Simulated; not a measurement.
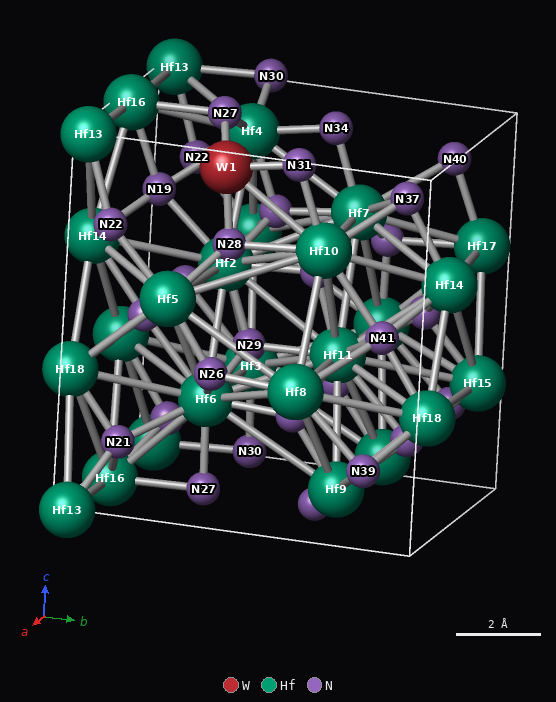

Figure 1. The structure as given in the input (ball-and-stick view of the cell of the calculation, seen slightly off an axis; atoms are numbered from 1 in the order of the input). An atom can appear more than once, as a periodic image.

# Run report: Hf17WN24 (charge +1), single-point calculation (part 1 of 2)

Hf17WN24 (defect cell, 42 atoms in the cell, total charge +1), computed with DFT PBE, scalar-relativistic, plane waves, PAW, spin-polarised.

The structure derives from a Materials Project entry. Figures and captions count atoms from 1; the log counts them from 0 in places.

The input
```yaml
crystal:
  lattice:
    - [-3.40919, -5.904891, -1.0e-06]
    - [0.0, 1.968297, -8.411592]
    - [8.522975, -2.952445, 0.0]
  atoms:
    - { symbol: W, position: [0.8266398667, 0.389668112, 0.923897676], spin: 0.5 }
    - { symbol: Hf, position: [0.4762234724, 0.3242703411, 0.5965895479] }
    - { symbol: Hf, position: [0.1432836894, 0.3330059049, 0.2658166872] }
    - { symbol: Hf, position: [0.3089165267, 0.3367024567, 0.9197058941] }
    - { symbol: Hf, position: [0.9776648883, 0.2818175394, 0.5864783233] }
    - { symbol: Hf, position: [0.6549418683, 0.3306943606, 0.2689171603] }
    - { symbol: Hf, position: [0.3593190278, 0.6587831138, 0.7547600016] }
    - { symbol: Hf, position: [0.0167682932, 0.6609578741, 0.3956548677] }
    - { symbol: Hf, position: [0.6879077547, 0.7141332364, 0.0840565554] }
    - { symbol: Hf, position: [0.8454850029, 0.6780463258, 0.7432761083] }
    - { symbol: Hf, position: [0.5135863445, 0.6577118321, 0.4023481027] }
    - { symbol: Hf, position: [0.2144009791, 0.7299731629, 0.0871023209] }
    - { symbol: Hf, position: [-0.0006353981, 0.040764308, -0.0028017475] }
    - { symbol: Hf, position: [0.6567741188, -0.0103880379, 0.6583138458] }
    - { symbol: Hf, position: [0.3332877791, 1.0100938058, 0.3414488307] }
    - { symbol: Hf, position: [0.5197780324, 0.0452243649, -0.0035530305] }
    - { symbol: Hf, position: [0.1633020581, -0.0385656623, 0.6697063147] }
    - { symbol: Hf, position: [0.8323907668, 0.989407402, 0.3351108063] }
    - { symbol: "N", position: [0.4585836172, 0.1222259993, 0.7647450437] }
    - { symbol: "N", position: [0.152260106, 0.1393890125, 0.4644977553] }
    - { symbol: "N", position: [0.8191435096, 0.1296343325, 0.1578488043] }
    - { symbol: "N", position: [0.9851832649, 0.112588979, 0.7639847154] }
    - { symbol: "N", position: [0.6499729093, 0.1450086112, 0.4676523173] }
    - { symbol: "N", position: [0.3188837193, 0.148763629, 0.1335004204] }
    - { symbol: "N", position: [0.2621442711, 0.4053537205, 0.7076497458] }
    - { symbol: "N", position: [0.9516011329, 0.4077042817, 0.3988106449] }
    - { symbol: "N", position: [0.609037364, 0.3267249848, 0.0215090645], spin: 0.5 }
    - { symbol: "N", position: [0.7964929645, 0.4032736891, 0.7152594236], spin: 0.5 }
    - { symbol: "N", position: [0.4423498703, 0.393320102, 0.3822715233] }
    - { symbol: "N", position: [0.0568501494, 0.3232201035, 0.0210107652], spin: 0.5 }
    - { symbol: "N", position: [0.8957781685, 0.6079147053, 0.9712258794] }
    - { symbol: "N", position: [0.5549247951, 0.5956123545, 0.6242571846] }
    - { symbol: "N", position: [0.2137231925, 0.5867487412, 0.2660487772] }
    - { symbol: "N", position: [0.3869444358, 0.5879211222, 0.9750837834] }
    - { symbol: "N", position: [0.081491909, 0.6792502526, 0.6348212419] }
    - { symbol: "N", position: [0.7130469177, 0.5868646729, 0.2681832595] }
    - { symbol: "N", position: [0.6855694273, 0.8650926213, 0.8778836648] }
    - { symbol: "N", position: [0.3620300058, 0.8570359464, 0.5148358207] }
    - { symbol: "N", position: [0.0199634838, 0.8620396271, 0.2118236965] }
    - { symbol: "N", position: [0.1967046344, 0.878469792, 0.897838995] }
    - { symbol: "N", position: [0.8195448509, 0.8477406563, 0.5281510177] }
    - { symbol: "N", position: [0.5180026273, 0.8639942235, 0.2042448131] }
magnetization:
  spin_polarized: true
total_charge: 1
basis:
  ecutwfc: 420
  fft_grid_basis: typed
kpoints:
  mp_grid: { grid: [2, 2, 2] }
hamiltonian:
  xc: pbe
  pseudopotentials: { kind: paw }
scf:
  occupations: { method: gaussian, width: 0.05 }
output:
  forces: true
  stress: false
  eigenvalues: true
  bader: true
  write_density: true
  volumetric_format: npy
  populations: true
```

Command:
```bash
dft run input.yaml --threads 4 --pin off --max-ram 10240MiB --backend cpu --events-out ev --progress --plain --runs-dir out
```

Output
```
Engine: dft, aarch64-unknown-linux-gnu
Pseudopotentials: kind: paw
Pseudopotential: W, paw, valence charge 14, recommended cutoff 420 eV (normal), W.paw
Pseudopotential: Hf, paw, valence charge 26, recommended cutoff 420 eV (normal), Hf.paw
Pseudopotential: N, paw, valence charge 5, recommended cutoff 420 eV (normal), N.paw
Functional definition: PBE
  parameter kappa = 0.804
  parameter beta = 0.06672455060314922
  exchange = pbe_x(kappa = kappa, mu = beta*pi^2/3)
  correlation = pbe_c(beta = beta)
Crystal: 42 atoms, lattice volume = 507.999 Å³
Basis set: ecut = 420 eV, 9963 PW (Γ), exchange–correlation on 96×120×128 points (8 copies of the dense FFT grid, shifted against one another)
Bands: 347, of which v1, the nominal top of the filled ones, is band 288 counted from 1 (287 counted from 0)
Symmetry: 1 space group operations
Space group: P1 (ITA 1), of the structure as read, at distance tolerance 8.0e-5 Å
Magnetic group: BNS 1.1 (UNI 1), of the structure as read, at distance tolerance 8.0e-5 Å
k-points: 8
Non-local potential: W, projectors of the file, l = 0: 3, l = 1: 2, l = 2: 2, l = 3: 1
Non-local potential: Hf, projectors of the file, l = 0: 3, l = 1: 2, l = 2: 2, l = 3: 3
Non-local potential: N, projectors of the file, l = 0: 2, l = 1: 2, l = 2: 1
PAW form: soft (Blöchl's): semilocal exchange-correlation on the pseudo side does not see the compensation charge
PAW one-centre angular grid: W, 590 points (default); XC on 64 Gauss nodes
PAW one-centre angular grid: Hf, 590 points (default); XC on 64 Gauss nodes
PAW one-centre angular grid: N, 110 points (default); XC on 64 Gauss nodes
Initial density: superposition of atomic densities (chi_scale 0.1, normalization cell, long waves kept (reshape's long-wave potential 0.64 eV rms))
Starting moments: Σ|m| = 2 μB on 4 of 42 sites
Initial wavefunctions: pseudopotential atomic-orbital guess
Functional: x = pbe(κ = 0.804, μ = 0.2195149727645171), c = pbe(β = 0.06672455060314922)
SCF iter   1: F=—  HF=-286957.090212 eV  |F-HF|=—  |Δ(HF+E_count)|=         —  Δρ=5.06e-2 (↑5.06e-2 ↓4.51e-2)  dr2=1.52e2  dr2_m=2.23e-1  M=0.356 μB ∫|m|=0.696 μB  β_m=0.30  ethr=3.10e-3  ⟨swp⟩=4.4  Hψ=20144  notcnv=0  defer=130
Mixer restart at iter 1: flushing history
preconditioner: auto → Kerker (q_TF=auto, 2.785 Å⁻¹)  [metal: Δε(μ)=0.012 eV  Ē_g=18.011 eV  σ=0.050 eV  W_gap=0.14  n_scr=184 (ndim 8)  ℏωp=38.2 eV  f_vac=0.000  D(μ)=8.66/eV (n_scr^D=50)]
spin=Collinear: Kerker preconditioning applied to the charge; magnetization (m = ρ↑ − ρ↓) channel mixes plain (no charge-response kernel on spin).
SCF iter   2: F=—  HF=-286949.064282 eV  |F-HF|=—  |Δ(HF+E_count)|=    8.03e0  Δρ=3.59e-2 (↑3.59e-2 ↓3.25e-2)  dr2=8.63e1  dr2_m=2.31e-1  M=0.003 μB ∫|m|=0.275 μB  β_m=0.61  ethr=3.10e-3  ⟨swp⟩=2.0  Hψ=6885  notcnv=0  defer=838
preconditioner: auto → Resta (q_TF=auto, 2.785 Å⁻¹)  ε∞=5.6  [insulator: Δε(μ)=0.166 eV  Ē_g=17.843 eV  σ=0.050 eV  W_gap=0.98  n_scr=184 (ndim 8)  ℏωp=38.2 eV  f_vac=0.000  D(μ)=0.32/eV (n_scr^D=0)  ε∞_Penn≈5.6]
spin=Collinear: Resta preconditioning applied to the charge; magnetization (m = ρ↑ − ρ↓) channel mixes plain (no charge-response kernel on spin).
SCF iter   3: F=—  HF=-286942.000861 eV  |F-HF|=—  |Δ(HF+E_count)|=    7.06e0  Δρ=1.08e-2 (↑1.04e-2 ↓1.08e-2)  dr2=5.16e0  dr2_m=6.69e-3  M=0.000 μB ∫|m|=0.104 μB  β_m=0.62  ethr=3.10e-3  ⟨swp⟩=5.5  Hψ=14898  notcnv=0  defer=855
SCF iter   4: F=—  HF=-286942.749018 eV  |F-HF|=—  |Δ(HF+E_count)|=   7.48e-1  Δρ=6.18e-3 (↑5.72e-3 ↓6.18e-3)  dr2=1.06e0  dr2_m=6.67e-3  M=-0.000 μB ∫|m|=0.058 μB  β_m=0.79  ethr=8.97e-4  ⟨swp⟩=4.8  Hψ=11448  notcnv=0  defer=861
SCF iter   5: F=—  HF=-286943.375175 eV  |F-HF|=—  |Δ(HF+E_count)|=   6.26e-1  Δρ=3.41e-3 (↑3.41e-3 ↓3.36e-3)  dr2=2.50e-1  dr2_m=1.94e-4  M=0.000 μB ∫|m|=0.019 μB  β_m=0.70  ethr=1.85e-4  ⟨swp⟩=5.1  Hψ=11565  notcnv=0  defer=855
SCF iter   6: F=—  HF=-286943.231852 eV  |F-HF|=—  |Δ(HF+E_count)|=   1.43e-1  Δρ=1.40e-3 (↑1.32e-3 ↓1.40e-3)  dr2=3.75e-2  dr2_m=1.18e-4  M=0.000 μB ∫|m|=0.005 μB  β_m=0.82  ethr=4.34e-5  ⟨swp⟩=3.8  Hψ=11521  notcnv=0  defer=855
SCF iter   7: F=—  HF=-286943.273185 eV  |F-HF|=—  |Δ(HF+E_count)|=   4.13e-2  Δρ=7.98e-4 (↑7.92e-4 ↓7.98e-4)  dr2=1.87e-2  dr2_m=3.35e-6  M=0.000 μB ∫|m|=0.003 μB  β_m=0.71  ethr=6.52e-6  ⟨swp⟩=2.7  Hψ=10387  notcnv=0  defer=855
SCF iter   8: F=—  HF=-286943.270973 eV  |F-HF|=—  |Δ(HF+E_count)|=   2.21e-3  Δρ=2.38e-4 (↑2.38e-4 ↓2.37e-4)  dr2=1.43e-3  dr2_m=1.16e-6  M=0.000 μB ∫|m|=0.001 μB  β_m=0.80  ethr=3.25e-6  ⟨swp⟩=2.0  Hψ=9080  notcnv=0  defer=855
SCF iter   9: F=—  HF=-286943.271866 eV  |F-HF|=—  |Δ(HF+E_count)|=   8.93e-4  Δρ=1.31e-4 (↑1.31e-4 ↓1.31e-4)  dr2=3.93e-4  dr2_m=2.33e-7  M=0.000 μB ∫|m|=0.001 μB  β_m=0.78  ethr=2.49e-7  ⟨swp⟩=2.1  Hψ=10001  notcnv=0  defer=851
SCF iter  10: F=—  HF=-286943.271953 eV  |F-HF|=—  |Δ(HF+E_count)|=   8.63e-5  Δρ=4.92e-5 (↑4.92e-5 ↓4.89e-5)  dr2=5.57e-5  dr2_m=2.82e-8  M=-0.000 μB ∫|m|=0.000 μB  β_m=0.77  ethr=6.83e-8  ⟨swp⟩=2.0  Hψ=9000  notcnv=0  defer=851
SCF iter  11: F=—  HF=-286943.272144 eV  |F-HF|=—  |Δ(HF+E_count)|=   1.91e-4  Δρ=1.82e-5 (↑1.82e-5 ↓1.82e-5)  dr2=9.29e-6  dr2_m=1.61e-9  M=-0.000 μB ∫|m|=0.000 μB  β_m=0.77  ethr=9.70e-9  ⟨swp⟩=2.0  Hψ=9865  notcnv=0  defer=851
SCF iter  12: F=—  HF=-286943.272147 eV  |F-HF|=—  |Δ(HF+E_count)|=   3.35e-6  Δρ=1.23e-5 (↑1.23e-5 ↓1.23e-5)  dr2=3.20e-6  dr2_m=5.23e-10  M=-0.000 μB ∫|m|=0.000 μB  β_m=0.69  ethr=1.62e-9  ⟨swp⟩=2.0  Hψ=9880  notcnv=0  defer=851
SCF iter  13: F=—  HF=-286943.272147 eV  |F-HF|=—  |Δ(HF+E_count)|=   4.10e-8  Δρ=3.22e-6 (↑3.09e-6 ↓3.22e-6)  dr2=2.18e-7  dr2_m=4.80e-10  M=-0.000 μB ∫|m|=0.000 μB  β_m=0.74  ethr=5.57e-10  ⟨swp⟩=2.0  Hψ=9000  notcnv=0  defer=851
SCF iter  14: F=—  HF=-286943.272147 eV  |F-HF|=—  |Δ(HF+E_count)|=   1.65e-7  Δρ=1.49e-6 (↑1.49e-6 ↓1.48e-6)  dr2=4.88e-8  dr2_m=6.07e-11  M=-0.000 μB ∫|m|=0.000 μB  β_m=0.76  ethr=3.79e-11  ⟨swp⟩=2.0  Hψ=10152  notcnv=0  defer=851
SCF iter  15: F=-286943.272147 eV  HF=-286943.272147 eV  |F-HF|=1.19e-8  |Δ(HF+E_count)|=   8.21e-9  Δρ=8.70e-7 (↑8.70e-7 ↓8.50e-7)  dr2=1.55e-8  dr2_m=1.35e-11  M=-0.000 μB ∫|m|=0.000 μB  ethr=8.49e-12  ⟨swp⟩=12.0  Hψ=28767  notcnv=0
SCF 1 converged in 15 iterations: F = -286943.272147 eV  dr2 = 1.55e-8
  greatest PAW one-centre occupation: 1.000 electrons in one spin orbital (limit 2), on the W atom at site 0 (counted from 0), in its partial waves of l = 0
```

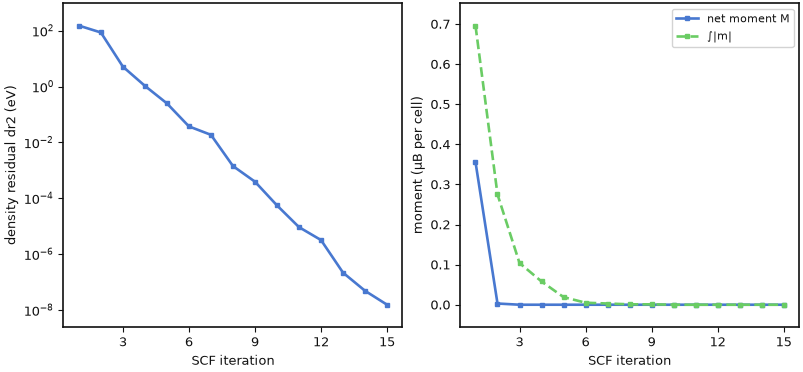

Figure 2. Convergence of the self-consistent field: density residual dr2 and magnetic moment against the SCF iteration. The residual falls at every step. The net moment goes from 0.4 to 0.0 μB per cell, and ∫|m| falls to zero.

```
WARN: the starting moments were not kept: the SCF closed with an absolute magnetisation of 7.1e-6 μB, where they sum to 2 μB in size (4 sites). That is at most 0.1 of that sum. Measured as dr2_m measures the in/out step, that magnetisation stands 3.1e-12 eV from none, at or under the dr2_threshold of 1.0e-7 eV: it is no larger than a step whose dr2_m would equal this threshold. The system may hold no moment; this SCF shows only that its start led to no more than that. To try another start: raise the starting moments (crystal.atoms[].spin, magnetization.per_species, magnetization.initial_magnetization, or on a non-collinear deck that types none of these the spinor_matrix: blocks that start its atoms; where the total moment is fixed, keep their sum and leave initial_magnetization as it is; typed ones take the place of any that the run laid by itself, positive ones on a crystal's lanthanoids without a Hubbard term where scf.initial_density.shell_occupations: [] is typed) or, if the notice of its spin-set hold's release reads "site moments contracting" or "site moments show no strong build", lengthen the hold (scf.mixing.spin_hold: { on: { confirm: 4 } }). Each may lead to a state that holds a moment. A second SCF, from the converged charge density, with the starting moments and any scf.initial_density.shell_occupations laid on it anew, would have followed, and was not run: the deck does not ask for one (magnetization.retry_lost_moments is false, the default). To let it run, set magnetization.retry_lost_moments: true and run the deck again, where that key's refused combinations let it; where memory then withholds it, that run's warning says so.
SCF converged after 15 iterations
Magnetization: -0.0000 μB (287.5000 up, 287.5000 down)
Absolute magnetization: 0.0000 μB (∫|ρ↑−ρ↓|, with the PAW one-centre terms)
Spin contamination: 0.0000 ħ² per cell (⟨S²⟩ above its minimum at these occupations)
Per-site moments (μB) at R_I (Å): [(-3.407536729797177e-7, 0.7619872404096344), (-3.773466724694825e-8, 0.8457492011385472), (-4.215658463097925e-8, 0.8476304841631677), (-8.920953362756082e-8, 0.8378127997762501), (-3.363295192543007e-8, 0.8557449679745893), (-3.842756635840991e-8, 0.8480227539755272), (-4.806924996744216e-9, 0.8429791333926966), (-9.669133986491257e-9, 0.8654993440087432), (-1.8731538130607147e-8, 0.8489440472036912), (-5.309571313785657e-8, 0.8362563592118472), (-9.600939635303983e-9, 0.8633189657585842), (-1.3654839411994996e-8, 0.8686609722819985), (-4.678437896826665e-8, 0.9187527162966719), (-6.423457000363992e-9, 0.9143103312752975), (-2.3967234819877326e-8, 0.877709556934963), (-4.903496638530084e-8, 0.9176345595871959), (-2.3584341458031462e-8, 0.8993801680324419), (-2.2807490567525767e-8, 0.8563273919072208), (7.2152952566998456e-9, 0.902259613104015), (7.261674147884457e-8, 0.9112357259929281), (3.2097252587772085e-9, 0.8563273919072208), (-1.160954440234187e-9, 0.8993801680324419), (4.1149427197504466e-8, 0.9316105031508861), (1.7572448317708015e-7, 0.9354461766054042), (2.790267821569876e-8, 0.8378127997762501), (2.6769183141995278e-8, 0.8570452518654572), (6.981070278584685e-7, 0.7738053647165045), (7.329105167045734e-7, 0.7710434923477282), (1.989816410919067e-8, 0.8457492011385472), (7.215665384277974e-7, 0.7685723861260405), (2.6383140471771575e-7, 0.7619872404096344), (5.4142674790611956e-8, 0.8362563592118472), (3.14880156065105e-8, 0.8654993440087432), (1.835282901349223e-8, 0.8696838622049445), (4.622940215977031e-8, 0.8389536792539841), (2.0872309175421168e-8, 0.8489440472036912), (1.0489576562039458e-8, 0.9560899927375804), (7.458972679971551e-8, 0.877709556934963), (7.776470030223798e-8, 0.9217665547249736), (3.024180520058135e-8, 0.9116529876024931), (8.928637082299227e-8, 0.9103449039074867), (9.630238016099689e-8, 0.9025255669050077)]
Free energy (F): -286943.272147 eV
Harris-Foulkes:  -286943.272147 eV  (|F-HF|=1.19e-8)
Internal energy: -286943.271576 eV  (E = F + TS)
E sigma→0 (E₀):  -286943.271862 eV
Entropy (-TS):   -0.000571 eV (-0.014 meV/atom)
Fermi energy:    19.172124 eV
--- Per-component energies (eV) ---
  E_band       = 1141.785452
  E_kinetic    = 10739.631324
  E_local      = -93008.349574  (includes V_loc(G=0)·N_el)
  E_nonlocal   = -20044.754599
  E_hartree    = 43208.734403
  E_xc         = -6806.245723
  E_vxc        = -6593.778385  (∫ρ·V_xc dr)
  E_paw        = -129375.564335  (= ΣΔE_a)
  E_vpaw       = 23631.572391  (= ΣTr[D̂ρ^β])
  E_aug_tail   = 0.002244  (compensation charges beyond the density's cutoff)
  E_ewald      = -91656.725317
  E_smearing   = -0.000571  (= −TS)
  E_closure    = 0.000000  (closes the sum)
  E_deformation_potential = 26.536683  (in the stress; not in F)
  Σ components = -286943.272147   (vs F -286943.272147, Δ=0.00e0)
--- Forces (eV/Å), atoms counted from 1 ---
  atom   1  W      0.06587297    -0.44116284    -0.53440334
  atom   2  Hf    -0.14601008     0.18396399    -0.14313472
  atom   3  Hf     0.18810077    -0.15431771    -0.19289765
  atom   4  Hf    -0.20746056     0.03218901    -0.25886461
  atom   5  Hf    -0.23427800     0.00908356    -0.20002462
  atom   6  Hf     0.12794683    -0.02183607    -0.24033903
  atom   7  Hf    -0.10242241     0.15802365     0.15544812
  atom   8  Hf    -0.01302012    -0.00502656     0.13481690
  atom   9  Hf     0.25941766     0.06568851     0.25343797
  atom  10  Hf    -0.21692422    -0.02618961     0.14649282
  atom  11  Hf    -0.00138584     0.06385057     0.07400426
  atom  12  Hf     0.08189351    -0.16336550     0.25496650
  atom  13  Hf    -0.19215602    -0.65760584     0.19191787
  atom  14  Hf    -0.41551082     0.32411434     0.20738700
  atom  15  Hf     0.05218012    -0.08181598    -0.09274568
  atom  16  Hf     0.53175599     0.51611029     0.16382373
  atom  17  Hf    -0.29853793     0.15501216    -0.00821353
  atom  18  Hf     0.22019512    -0.20899616    -0.06977789
  atom  19  N      0.22260980    -0.29726601     0.10016173
  atom  20  N      0.07280953     0.06119397     0.07202798
  atom  21  N     -0.47461568     0.18579158     0.12258816
  atom  22  N      0.46475259    -0.05033418     0.05171860
  atom  23  N      0.03127143    -0.04980566     0.06692952
  atom  24  N     -0.14339004     0.12751636     0.04252760
  atom  25  N      0.12014210    -0.10721440     0.10916638
  atom  26  N      0.04885635     0.03259452     0.14846751
  atom  27  N     -0.39537386    -0.07457909    -0.02233958
  atom  28  N      0.27085802     0.01013258     0.09739534
  atom  29  N     -0.01899985    -0.05552292     0.08770142
  atom  30  N     -0.05289656     0.42473879     0.02903051
  atom  31  N      0.05556008     0.12494144     0.31466613
  atom  32  N      0.06908671    -0.10857417    -0.03764489
  atom  33  N     -0.04768766     0.03483136    -0.04781723
  atom  34  N     -0.05350088    -0.08290787    -0.00884186
  atom  35  N      0.06786179     0.04016559     0.01803372
  atom  36  N     -0.05124683     0.02602796    -0.14888368
  atom  37  N      0.04062292    -0.05998346    -0.36850498
  atom  38  N      0.23685534    -0.15332093    -0.10353137
  atom  39  N     -0.08870630     0.13113386    -0.04185025
  atom  40  N     -0.09689752     0.08746012    -0.13367835
  atom  41  N      0.07247677    -0.04773854    -0.16061524
  atom  42  N     -0.05007928     0.05299163    -0.02870086
  max |Σ_I F_I| component: 9.96e-5 eV/Å
```

Time and hardware: a run of the calculation behind this (42 atoms in its input) needed 4.2 min of wall time on 4 threads of AMD EPYC 7R43 (Zen 3), with a peak memory of 4.6 GiB. The host was shared with other jobs. The program was a development build.
